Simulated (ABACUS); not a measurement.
**Band-structure run, with input and output: PbSe (part 1 of 2)**

System: PbSe (Fm-3m, 2 atoms in the cell).
Method: Kohn-Sham DFT of a periodic cell, PBE, PseudoDojo NC FR 0.4 PBE standard, no spin polarisation (ABACUS 3.10.1).

The structure derives from an entry of the Crystallography Open Database. It belongs to a series of runs on one base structure; here: bands on the converged density.

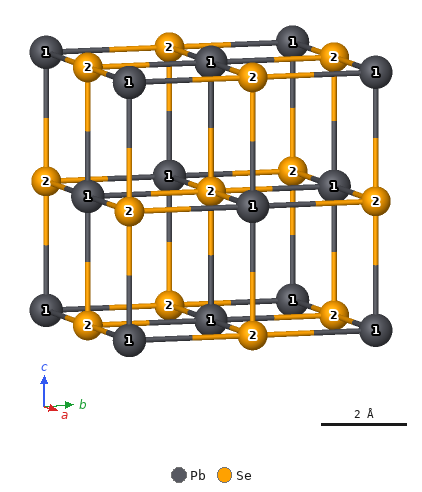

The structure as given in the input (ball-and-stick view of the cell 4 times as large as that of the calculation, set on its symmetry axes, seen slightly off an axis; atoms are numbered from 1 in the order of the input). An atom can appear more than once, as a periodic image. Near neighbours in the periodic cell (some may lie outside the picture): Pb has 6 Se at 3.06 Å; Se has 6 Pb at 3.06 Å.

## Input
```
INPUT_PARAMETERS
suffix              PbSe
calculation         nscf
basis_type          lcao
pseudo_dir          ./
orbital_dir         ./
symmetry            -1
dft_functional      pbe
ecutwfc             100.0
pseudo_rcut         7
nspin               1
nbands              25
ks_solver           genelpa
smearing_method     fd
smearing_sigma      0.00367493
scf_thr             1e-07
scf_nmax            100
mixing_type         broyden
mixing_beta         0.7
init_chg            file
out_band            1
```

## File STRU
```
ATOMIC_SPECIES
Pb 207.2000 Pb.upf
Se 78.9710 Se.upf

NUMERICAL_ORBITAL
Pb_confined-atom_8au_2s2p2d.orb
Se_confined-atom_7au_2s2p2d.orb

LATTICE_CONSTANT
1.8897261246

LATTICE_VECTORS
0.0000000000 3.0606500000 3.0606500000
3.0606500000 0.0000000000 3.0606500000
3.0606500000 3.0606500000 0.0000000000

ATOMIC_POSITIONS
Direct

Pb
0.0
1
0.0000000000 0.0000000000 0.0000000000 1 1 1

Se
0.0
1
0.5000000000 0.5000000000 0.5000000000 1 1 1
```

## File KPT
```
K_POINTS
12
Line
0.00000000 0.00000000 0.00000000 10 // G
0.50000000 0.00000000 0.50000000 10 // X
0.50000000 0.25000000 0.75000000 10 // W
0.37500000 0.37500000 0.75000000 10 // K
0.00000000 0.00000000 0.00000000 10 // G
0.50000000 0.50000000 0.50000000 10 // L
0.62500000 0.25000000 0.62500000 10 // U
0.50000000 0.25000000 0.75000000 10 // W
0.50000000 0.50000000 0.50000000 10 // L
0.37500000 0.37500000 0.75000000 1 // K
0.62500000 0.25000000 0.62500000 10 // U
0.50000000 0.00000000 0.50000000 1 // X
```

Machine: 4 threads of AMD EPYC (Zen 5), 32 GiB of memory available, shared host.

Run as:
```bash
OMP_NUM_THREADS=1 mpirun -np 4 abacus > log
```

## Log
```
ABACUS v3.10.1

               Atomic-orbital Based Ab-initio Computation at UStc

 ------------------------------------------------------------------------------------

 READING GENERAL INFORMATION
                           global_out_dir = OUT.PbSe/
                           global_in_card = INPUT
                               pseudo_dir = ./
                              orbital_dir = ./
                                    DSIZE = 4
                                    GSIZE = 1

 READING UNITCELL INFORMATION
                                    ntype = 2
                  lattice constant (Bohr) = 1.88973
              lattice constant (Angstrom) = 1

 READING ATOM TYPE 1
                               atom label = Pb
                      L=0, number of zeta = 2
                      L=1, number of zeta = 2
                      L=2, number of zeta = 2
             number of atom for this type = 1

 READING ATOM TYPE 2
                               atom label = Se
                      L=0, number of zeta = 2
                      L=1, number of zeta = 2
                      L=2, number of zeta = 2
             number of atom for this type = 1

                        TOTAL ATOM NUMBER = 2
DIRECT COORDINATES
    atom                   x                   y                   z     mag                  vx                  vy                  vz
taud_Pb1            0.0000000000        0.0000000000        0.0000000000  0.0000        0.0000000000        0.0000000000        0.0000000000
taud_Se1            0.5000000000        0.5000000000        0.5000000000  0.0000        0.0000000000        0.0000000000        0.0000000000

                          Volume (Bohr^3) = 386.961
                             Volume (A^3) = 57.3417

 Lattice vectors: (Cartesian coordinate: in unit of a_0)
                   +0            +3.06065            +3.06065
             +3.06065                  +0            +3.06065
             +3.06065            +3.06065                  +0
 Reciprocal vectors: (Cartesian coordinate: in unit of 2 pi/a_0)
            -0.163364           +0.163364           +0.163364
            +0.163364           -0.163364           +0.163364
            +0.163364           +0.163364           -0.163364
 The esolver type has been set to : ksdft_lcao

                PAO radial cut off (Bohr) = 7

 Read in pseudopotential file is Pb.upf
                     pseudopotential type = NC
          exchange-correlation functional = PBE
                 nonlocal core correction = 1
                        valence electrons = 14
                                     lmax = 2
                           number of zeta = 3
                     number of projectors = 6
                           L of projector = 0
                           L of projector = 0
                           L of projector = 1
                           L of projector = 1
                           L of projector = 2
                           L of projector = 2
                PAO radial cut off (Bohr) = 7

 Read in pseudopotential file is Se.upf
                     pseudopotential type = NC
          exchange-correlation functional = PBE
                 nonlocal core correction = 1
                        valence electrons = 16
                                     lmax = 2
                           number of zeta = 3
                     number of projectors = 6
                           L of projector = 0
                           L of projector = 0
                           L of projector = 1
                           L of projector = 1
                           L of projector = 2
                           L of projector = 2
     initial pseudo atomic orbital number = 18

 SETUP THE ELECTRONS NUMBER
            electron number of element Pb = 14
      total electron number of element Pb = 14
            electron number of element Se = 16
      total electron number of element Se = 16
            AUTOSET number of electrons:  = 30
                           occupied bands = 15
                                   NLOCAL = 36
                                   NBANDS = 25
                                   NBANDS = 25
                                   NLOCAL = 36

%%%%%%%%%%%%%%%%%%%%%%%%%%%%%%%%%%%%%%%%%%%%%%%%%%%%%%%%%%%%%%%%%%%%%%%%%%%%%%%%%%%%%%%%%%%%%%%%%%%%%%%%%%
 Warning: the number of valence electrons in pseudopotential > 4 for Pb: [Xe] 4f14 5d10 6s2 6p2
 Warning: the number of valence electrons in pseudopotential > 6 for Se: [Ar] 3d10 4s2 4p4
 Pseudopotentials with additional electrons can yield (more) accurate outcomes, but may be less efficient.
 If you're confident that your chosen pseudopotential is appropriate, you can safely ignore this warning.
%%%%%%%%%%%%%%%%%%%%%%%%%%%%%%%%%%%%%%%%%%%%%%%%%%%%%%%%%%%%%%%%%%%%%%%%%%%%%%%%%%%%%%%%%%%%%%%%%%%%%%%%%%

 SETUP THE PLANE WAVE BASIS
 energy cutoff for charge/potential (unit:Ry) = 400
            fft grid for charge/potential = [ 54, 54, 54 ]
                        fft grid division = [ 2, 2, 2 ]
        big fft grid for charge/potential = [ 27, 27, 27 ]
                                     nbxx = 5103
                                     nrxx = 40824

 SETUP PLANE WAVES FOR CHARGE/POTENTIAL
                    number of plane waves = 52201
                         number of sticks = 1843

 PARALLEL PW FOR CHARGE/POTENTIAL
     PROC   COLUMNS(POT)             PW
        1            461          13050
        2            461          13050
        3            460          13051
        4            461          13050
 --------------- sum -------------------
        4           1843          52201
                            number of |g| = 452
                                  max |g| = 36.162
                                  min |g| = 0.0800634

----------- Double Check Mixing Parameters Begin ------------
mixing_type: broyden
mixing_beta: 0.7
mixing_gg0: 1
mixing_gg0_min: 0.1
mixing_ndim: 8
----------- Double Check Mixing Parameters End ------------

 SETUP K-POINTS
                                    nspin = 1
                                   nkstot = 102
K-POINTS DIRECT COORDINATES
 KPOINTS    DIRECT_X    DIRECT_Y    DIRECT_Z  WEIGHT
       1  0.00000000  0.00000000  0.00000000  1.0000
       2  0.05000000  0.00000000  0.05000000  1.0000
       3  0.10000000  0.00000000  0.10000000  1.0000
       4  0.15000000  0.00000000  0.15000000  1.0000
       5  0.20000000  0.00000000  0.20000000  1.0000
       6  0.25000000  0.00000000  0.25000000  1.0000
       7  0.30000000  0.00000000  0.30000000  1.0000
       8  0.35000000  0.00000000  0.35000000  1.0000
       9  0.40000000  0.00000000  0.40000000  1.0000
      10  0.45000000  0.00000000  0.45000000  1.0000
      11  0.50000000  0.00000000  0.50000000  1.0000
      12  0.50000000  0.02500000  0.52500000  1.0000
      13  0.50000000  0.05000000  0.55000000  1.0000
      14  0.50000000  0.07500000  0.57500000  1.0000
      15  0.50000000  0.10000000  0.60000000  1.0000
      16  0.50000000  0.12500000  0.62500000  1.0000
      17  0.50000000  0.15000000  0.65000000  1.0000
      18  0.50000000  0.17500000  0.67500000  1.0000
      19  0.50000000  0.20000000  0.70000000  1.0000
      20  0.50000000  0.22500000  0.72500000  1.0000
      21  0.50000000  0.25000000  0.75000000  1.0000
      22  0.48750000  0.26250000  0.75000000  1.0000
      23  0.47500000  0.27500000  0.75000000  1.0000
      24  0.46250000  0.28750000  0.75000000  1.0000
      25  0.45000000  0.30000000  0.75000000  1.0000
      26  0.43750000  0.31250000  0.75000000  1.0000
      27  0.42500000  0.32500000  0.75000000  1.0000
      28  0.41250000  0.33750000  0.75000000  1.0000
      29  0.40000000  0.35000000  0.75000000  1.0000
      30  0.38750000  0.36250000  0.75000000  1.0000
[... 72 further k points ...]

           k-point number in this process = 102
       minimum distributed K point number = 102

[... K-POINTS CARTESIAN COORDINATES: 102 rows ...]

[... K-POINTS DIRECT COORDINATES: 102 rows ...]

 SETUP PLANE WAVES FOR WAVE FUNCTIONS
     energy cutoff for wavefunc (unit:Ry) = 100
              fft grid for wave functions = [ 54, 54, 54 ]
                    number of plane waves = 7799
                         number of sticks = 511

 PARALLEL PW FOR WAVE FUNCTIONS
     PROC   COLUMNS(POT)             PW
        1            128           1950
        2            128           1951
        3            128           1951
        4            127           1947
 --------------- sum -------------------
        4            511           7799

 SET NONLOCAL PSEUDOPOTENTIAL PROJECTORS
 SET NONLOCAL PSEUDOPOTENTIAL PROJECTORS
 max number of nonlocal projetors among all species is 6

 -------------------------------------------
 NONSELF-CONSISTENT
 -------------------------------------------

 SETUP SEARCHING RADIUS FOR PROGRAM TO SEARCH ADJACENT ATOMS
                  longest orb rcut (Bohr) = 8
   longest nonlocal projector rcut (Bohr) = 2.46
                     search radius (Bohr) = 20.9
              searching radius is (Bohr)) = 20.9
         searching radius unit is (Bohr)) = 1.89
                         PeriodicBoundary = 1
                        Radius(unit:lat0) = 11.1
                                   glayer = [ 5, 5, 5 ]
                             glayer_minus = [ 4, 4, 4 ]

Find the coordinate range of the input atom(unit:lat0).
                                  min_tau = [ -24.5, -24.5, -24.5 ]
                                  max_tau = [ 27.5, 27.5, 27.5 ]
                                BoxNumber = [ 9, 9, 9 ]
```
